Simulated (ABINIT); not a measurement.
# TiO2 (Rutile): a self-consistent loop beyond G0W0, cycle by cycle, part 2 of 2

Wanted: G0W0 and self-consistent gaps of TiO2 (Rutile), with the cost of the cycles.

ABINIT 10.8.3; PBE and many-body steps on it, plane waves. Known limits of the many-body steps: not at the basis limit; coarse k mesh.

So far. Step 11 (evGW, cycle 1): Against G0W0 in ABINIT (4×4×4 mesh, 92 bands, screening to 103.4 eV, Godby-Needs plasmon pole), the gap moves by +0.643 eV. Step 14 (evGW, cycle 2): Against the cycle before, the gap moves by +0.063 eV.

## (16) Screening, 4×4×4 mesh, 92 bands, screening to 103.4 eV

This step: RPA screening on PBE from quasiparticle energies, plane waves, norm-conserving pseudopotentials.

run.abi

```
acell 3*1.0 Angstrom
rprim 
  4.592200000000 0.000000000000 0.000000000000
  0.000000000000 4.592200000000 0.000000000000
  0.000000000000 0.000000000000 2.957400000000
ntypat 2
znucl 22 8
natom 6
typat 1 1 2 2 2 2
xred 
  0.000000000000 0.000000000000 0.000000000000
  0.500000000000 0.500000000000 0.500000000000
  0.304960000000 0.304960000000 0.000000000000
  0.195040000000 0.804960000000 0.500000000000
  0.695040000000 0.695040000000 0.000000000000
  0.804960000000 0.195040000000 0.500000000000
pp_dirpath "pseudos"
pseudos "Ti.upf, O.upf"
ecut 38
ngkpt 4 4 4
nshiftk 1
shiftk 0 0 0
kptopt 1
chksymbreak 0
istwfk *1
occopt 1
irdwfk 1
optdriver 3
nband 92
ecuteps 3.8
inclvkb 2
awtr 1
symchi 1
irdqps 1
gwcalctyp 10
nqptdm 17
qptdm 
  0.2500000000 0.0000000000 0.0000000000
  0.5000000000 0.0000000000 0.0000000000
  0.2500000000 0.2500000000 0.0000000000
  0.5000000000 0.2500000000 0.0000000000
  0.5000000000 0.5000000000 0.0000000000
  0.0000000000 0.0000000000 0.2500000000
  0.2500000000 0.0000000000 0.2500000000
  0.5000000000 0.0000000000 0.2500000000
  0.2500000000 0.2500000000 0.2500000000
  0.5000000000 0.2500000000 0.2500000000
  0.5000000000 0.5000000000 0.2500000000
  0.0000000000 0.0000000000 0.5000000000
  0.2500000000 0.0000000000 0.5000000000
  0.5000000000 0.0000000000 0.5000000000
  0.2500000000 0.2500000000 0.5000000000
  0.5000000000 0.2500000000 0.5000000000
  0.5000000000 0.5000000000 0.5000000000
indata_prefix "in"
outdata_prefix "out"
tmpdata_prefix "tmp"
```

mrgscr.stdin

```
2
merged
q0_SCR
out_SCR
1
```

Started as:

```console
OMP_NUM_THREADS=1 mpirun -n 4 abinit run.abi > log; mrgscr < mrgscr.stdin
```

Wall time 1.8 min (4 MPI ranks of Arm Neoverse V2, shared host); peak memory 1.6 GiB.

This step gave:

* plasma frequency: 32.58 eV
* plane waves in the screening matrix: 145

This screening reads the quasiparticle levels of the cycle before.

## (17) evGW, cycle 3

This step: evGW on PBE, plane waves, norm-conserving pseudopotentials.

Changes to run.abi since step 16:

```diff
@@ -27,12 +27,10 @@
 irdwfk 1
-optdriver 3
+optdriver 4
 nband 92
-ecuteps 3.8
-inclvkb 2
-awtr 1
-symchi 1
-irdqps 1
 gwcalctyp 10
-nqptdm 17
-qptdm 
+ecutsigx 38
+symsigma 1
+nkptgw 18
+kptgw 
+  0.0000000000 0.0000000000 0.0000000000
   0.2500000000 0.0000000000 0.0000000000
@@ -54,2 +52,25 @@
   0.5000000000 0.5000000000 0.5000000000
+bdgw 
+  13 30
+  13 30
+  13 30
+  13 30
+  13 30
+  13 30
+  13 30
+  13 30
+  13 30
+  13 30
+  13 30
+  13 30
+  13 30
+  13 30
+  13 30
+  13 30
+  13 30
+  13 30
+ecuteps 3.8
+irdscr 1
+ppmodel 1
+irdqps 1
 indata_prefix "in"
```

Started as:

```console
OMP_NUM_THREADS=1 mpirun -n 4 abinit run.abi > log
```

Elapsed: 5 min, on 4 MPI ranks; peak memory 2.6 GiB; 20 min of CPU time.

Numbers from this step:

- quasiparticle gap on the mesh: 4.101 eV
- gap of the density functional on the mesh: 1.917 eV
- k of the valence top: 0, 0, 0
- k of the conduction bottom: 0.5, 0, 0.5
- least direct quasiparticle gap on the computed points: 4.156 eV

Against the cycle before, the gap moves by +0.010 eV.

## (18) Side by side

Times are wall times on 4 MPI ranks of Arm Neoverse V2, shared host, good to a factor of about two. A run's time includes the screening step that it read.

```csv
run,mesh,bands,screening cutoff (eV),DFT gap (eV),gap on the mesh (eV),direct (eV),ε∞ used,time
G0W0,4×4×4,92,103.4,1.917,3.385,3.385,8.61,2.4 min
"evGW0, cycle 1",4×4×4,92,103.4,1.917,3.668,3.784,8.61,7.3 min
"evGW0, cycle 2",4×4×4,92,103.4,1.917,3.611,3.653,8.61,7.3 min
"evGW0, cycle 3",4×4×4,92,103.4,1.917,3.600,3.657,8.61,7.3 min
"evGW0, cycle 4",4×4×4,92,103.4,1.917,3.605,3.659,8.61,7.3 min
"evGW, cycle 1",4×4×4,92,103.4,1.917,4.028,4.085,6.53,7.4 min
"evGW, cycle 2",4×4×4,92,103.4,1.917,4.091,4.145,6.22,7.2 min
"evGW, cycle 3",4×4×4,92,103.4,1.917,4.101,4.156,6.18,7.3 min
```

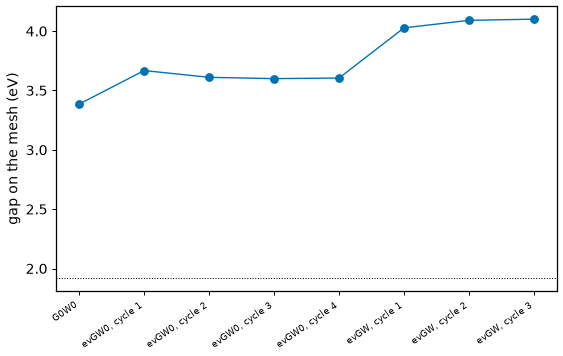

The gap through the cycles; the dotted line is the starting gap.

## (19) Results

| Quantity | Value |
| --- | --- |
| G0W0 | 3.385 eV |
| evGW0, cycle 1 | 3.668 eV |
| evGW0, cycle 2 | 3.611 eV |
| evGW0, cycle 3 | 3.600 eV |
| evGW0, cycle 4 | 3.605 eV |
| evGW, cycle 1 | 4.028 eV |
| evGW, cycle 2 | 4.091 eV |
| evGW, cycle 3 | 4.101 eV |
| known limits | not at the basis limit; coarse k mesh |

In words: Only the bands that the input lists are updated; the others, empty or deep, keep the functional's energies or take a rigid shift. The evGW loop starts from the last levels of evGW0, so its cycles and time come on top of those. evGW0 ends at 3.61 eV, +0.22 eV from G0W0, after 4 cycles that took 20 min beside the first screening; the last moved the gap by 0.005 eV. evGW ends at 4.10 eV, +0.72 eV from G0W0, after 3 cycles that took 22 min beside the first screening; the last moved the gap by 0.010 eV. The first cycle of evGW0 takes the full correction, without the factor Z, so it overshoots the one-shot value. Against experiment, by evGW, cycle 3: the gap of 4.10 eV lies +1.07 eV from the measured 3.03 eV (kind not stated, quoted 2016); the gap of 4.10 eV lies +1.05 eV from the measured 3.05 eV (kind not stated, quoted 2021); the gap of 4.10 eV lies +0.82 eV from the measured 3.28 eV (optical, 2023); the gap of 4.10 eV lies +1.01 eV from the measured 3.09 ± 0.06 eV (indirect, on SiO2 (quartz particles), 2024). An exciton line or allowed optical edge lies below the quasiparticle gap by the binding energy; a forbidden edge can push the onset above it. These are gaps on the mesh, at modest bands and cutoff. The calculation has static nuclei and no excitons; a measured gap holds zero-point and thermal motion, which mostly lowers it. Bands and cutoff are finite, so the gap is not at the basis limit. The miss can reach some tenths of an eV and take either sign; the mesh is an error of its own. The 4×4×4 mesh is coarse for this cell, which bears on the long-range parts of exchange and screening. In the updated screening the q = 0 part is built from Kohn-Sham bands under a rigid shift, the other q from the quasiparticle levels.

[Paths, hosts, dates, memory and timing lines, banners, echoed tables and standing remarks are left out of the program output.]

[Logs are printed without paths, hosts, clocks, repeated set-up lines and the standing remarks that a program may print on its own settings, such as how far it seeks lower states.]

[Runs of the session that timed out or met a known fault of the program may be left out.]

[Hosts, paths, dates, database ids (printed as entryN), source tags and the programs' standing remarks are cut or masked in the printed files.]

[G0W0 gaps are taken among the corrected bands and points alone; a level outside them can change the order at an edge.]

[Where the unnamed code stands beside ABINIT at settings called matched, ABINIT's density can come from a denser mesh and the files from another edition; pairs whose starting gaps differed by over 0.03 eV were left out, so agreement reads better than it is.]
